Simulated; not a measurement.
# GaP (F-43m): band gap by G0W0 on HSE06

How far does one-shot GW move the HSE06 gap of GaP (F-43m)?

Program: an electronic-structure code. Level of theory: HSE06, then G0W0 on it, plane waves, PAW. Results are calculated unless marked as measured.

**Experimental background.**

- Gap 2.25 ± 0.04 eV: optical gap from Tauc plot (fundamental, indirect); spectroscopic ellipsometry, Tauc-Lorentz fit and Tauc plot; 300 K; film (GaP layer on Si reference sample) on Si (“Assessment of GaPSb/Si tandem material association properties for photoelectrochemical cells”, 2020, arxiv:2002.02774).

Most raw output is cut from this account.

In doubt: masses and optical values from hybrid runs of this build are listed as unsure (step 3), which bears on the screening that GW takes from such a start.

## Step 1: The structure

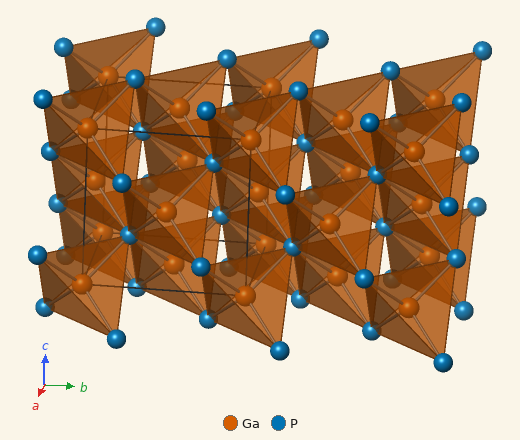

Start, viewed slightly off an axis; gallium orange, phosphorus blue. 1×2×1 cells are drawn. This picture shows the conventional cell, with its axes. Some periodic images of atoms are drawn too.

The cell and positions come from the Crystallography Open Database and are kept as given unless a step says otherwise. The default PAW set here is soft_2. Its files were made with PBE.

## Step 2: The starting point: HSE06

The screened hybrid is the usual rung above semilocal functionals: a quarter of exact exchange, cut off beyond a few ångström.

This step: DFT, HSE06, plane waves, PAW.

input.yaml reads:

```yaml
crystal:
  lattice:
    - [0.0, 2.72525, 2.72525]
    - [2.72525, 0.0, 2.72525]
    - [2.72525, 2.72525, 0.0]
  atoms:
    - { symbol: Ga, position: [0.0, 0.0, 0.0] }
    - { symbol: P, position: [0.25, 0.25, 0.25] }
kpoints:
  mp_grid: { grid: [6, 6, 6] }
  band_path:
    path:
      - [0.0, 0.0, 0.0]
      - [-0.5, -0.5, 0.0]
      - [-0.375, -0.375, 0.25]
      - [-0.375, 0.0, 0.375]
      - [0.0, 0.0, 0.5]
      - [-0.5, -0.25, 0.25]
      - [-0.45, -0.45, 0.0]
    npoints: 1
hamiltonian:
  xc: hse06
scf:
  occupations: { method: fixed }
  n_extra_bands: 4
output:
  eigenvalues: true
```

The run is started by

```console
$ dft run input.yaml --threads 3 --pin off --max-ram 64512MiB --backend cuda --events-out ev --progress --plain --runs-dir out --devices 1 --max-vram 24GiB  # rebuilt from the run's record
```

Wall time 14 s (1 × NVIDIA H100 80GB HBM3 (shared by 3 runs) with 3 threads of AMD EPYC 7R13 (Zen 3), shared host); peak memory 1.2 GiB; 15 s of CPU time.

This step gave:

- gap: 2.261 eV
- valence top at: Γ
- conduction bottom at: k = (-0.450, -0.450, 0.000)
- least direct gap: 2.800 eV
- exact-exchange fraction: 0.25

The gap is indirect, with the least direct gap 0.54 eV higher.

## Step 3: G0W0 on the 6×6×6 mesh

G0W0 replaces the xc potential by the self-energy, built once from these orbitals. Only a window of levels is corrected, while the sums run over the empty bands that the input names.

This step: G0W0 on HSE06, plane waves, PAW.

input.yaml, the sections that differ from step 2:

```yaml
kpoints:
  mp_grid: { grid: [6, 6, 6] }
scf:
  occupations: { method: fixed }
gw:
  n_empty_bands: 120
  ecut_chi: 120
  qp_bands: [v2, c2]
  qp_kpoints: band_edges
  screening: { model: contour_deformation }
# crystal, hamiltonian: as in step 2
# output: removed
```

The job ended after 17 s (1 × NVIDIA H100 80GB HBM3 (shared by 3 runs) with 3 threads; peak memory 1.4 GiB).

This step gave:

```
bands summed                                 : 129
RPA ε∞ on this mesh (eigenvalues)            : 8.516, 8.516, 8.516
plane waves in the screening matrix          : 113
q-points in the mesh                         : 216
G0W0 gap on the mesh                         : 2.415 eV
k of the valence top                         : 0, 0, 0
k of the conduction bottom                   : 0, -0.5, -0.5
starting gap on the mesh                     : 2.289 eV
Z at the valence top                         : 0.7910
Z at the conduction bottom                   : 0.8146
least direct G0W0 gap on the computed points : 3.109 eV
```

The gap on the mesh goes from 2.29 eV to 2.41 eV, a correction of +0.13 eV. Between the two edge states, bare exchange in place of the xc potential would open the gap by 4.94 eV, and correlation takes back 4.82 eV. The start differs from the 2.26 eV found before because this mesh misses an edge.

Limits: finite bands, cutoff and mesh; no spin-orbit coupling. v1 is the top filled band, c1 the lowest empty one. Levels before and after the correction, in eV, zero at the valence-band top of each column:

```
       conduction bottom  valence top
HSE06               2.29         0.00
 G0W0               2.41         0.00
```

```
                     level  occupation  energy (eV)
HSE06              Γ v2-v1           2        0.000
HSE06                 Γ c1           0        2.800
HSE06                 Γ c2           0        4.768
HSE06  (0 -0.5 -0.5) v2-v1           2       -2.927
HSE06     (0 -0.5 -0.5) c1           0        2.289
HSE06     (0 -0.5 -0.5) c2           0        2.564
 G0W0              Γ v2-v1           2        0.000
 G0W0                 Γ c1           0        3.109
 G0W0                 Γ c2           0        5.011
 G0W0  (0 -0.5 -0.5) v2-v1           2       -2.901
 G0W0     (0 -0.5 -0.5) c1           0        2.415
 G0W0     (0 -0.5 -0.5) c2           0        2.790
```

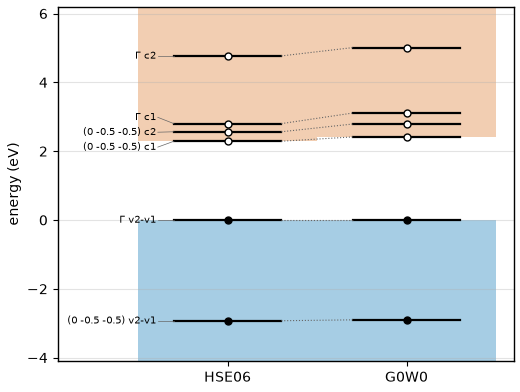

Levels before and after the correction. Shaded: valence and conduction bands. Filled marks are occupied levels, open marks empty ones.

Mean over the mesh in bins of 0.25 1/Å. Static inverse dielectric function, diagonal against length of q+G:

```
length of q+G (Å⁻¹)  static inverse dielectric function, diagonal
               0.33                                         0.179
               0.49                                         0.205
               0.77                                         0.281
               0.99                                         0.352
               1.24                                         0.424
               1.49                                         0.495
               1.73                                         0.560
               1.99                                         0.626
               2.26                                         0.684
               2.51                                         0.731
               2.75                                         0.770
               3.01                                         0.805
               3.27                                         0.838
               3.51                                         0.864
               3.75                                         0.888
               4.01                                         0.911
               4.25                                         0.928
               4.50                                         0.943
               4.74                                         0.955
               4.99                                         0.964
               5.25                                         0.973
               5.50                                         0.979
```

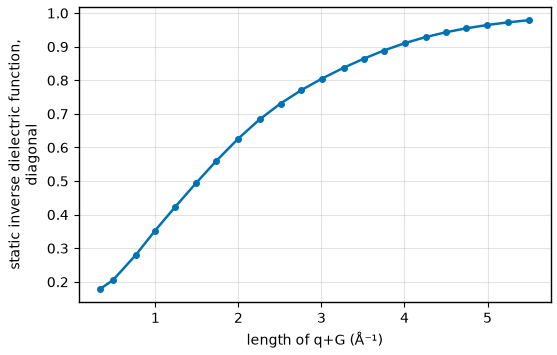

Static inverse dielectric function, diagonal, plotted against length of q+G.

The parts of the quasiparticle energy at the two band edges (eV; QP = start + Σx + Σc − Vxc):

```
 run               edge  start      Σx     Σc     Vxc     Z    QP
G0W0        valence top   6.65  -17.04   1.18  -15.63  0.79  6.42
G0W0  conduction bottom   8.94   -6.58  -3.64  -10.11  0.81  8.84
```

For a hybrid start, Vxc holds its share of exact exchange.

The mesh misses an edge: the HSE06 gap is 2.29 eV on it and 2.26 eV over the chosen points and its own mesh together. Taking the shift of +0.13 eV as rigid gives 2.39 eV for the zone.

## Step 4: Outcome

* HSE06 gap: 2.26 eV, indirect
* G0W0 gap on the mesh: 2.41 eV, from k = Γ to k = (0.000, -0.500, -0.500)
* G0W0 gap over the zone (rigid shift): 2.39 eV
* GW settings: 6×6×6 mesh, 120 empty bands, screening to 120 eV
* known limits: not at the basis limit; no spin-orbit coupling

What this shows: G0W0 changes the gap by +0.13 eV, from 2.29 eV to 2.41 eV on the mesh: the valence edge shifts by −0.23 eV and the conduction edge by −0.11 eV on the run's own scale. Z is 0.79 and 0.81 at the edges, as usual for well-defined quasiparticles. Bands and cutoff are finite, so the gap is not at the basis limit. The miss can reach some tenths of an eV and take either sign; the mesh is an error of its own. Against experiment, by G0W0@HSE06: the gap of 2.39 eV lies +0.14 eV from the measured 2.25 ± 0.04 eV (indirect, 300 K, on Si, 2020). The calculation has static nuclei and no excitons; a measured gap holds zero-point and thermal motion, which mostly lowers it. The many-body steps are scalar-relativistic: spin-orbit coupling is not in them.

[Paths, hosts, dates, memory and timing lines, banners, echoed tables and standing remarks are left out of the program output.]

[Logs are printed without paths, hosts, clocks, repeated set-up lines and the standing remarks that a program may print on its own settings, such as how far it seeks lower states.]

[Runs of the session that timed out or met a known fault of the program may be left out.]

[Cells called generated may have been cut or substituted from an entry of the Crystallography Open Database or the Materials Project.]

[Hosts, paths, dates, database ids (printed as entryN), source tags and the programs' standing remarks are cut or masked in the printed files.]
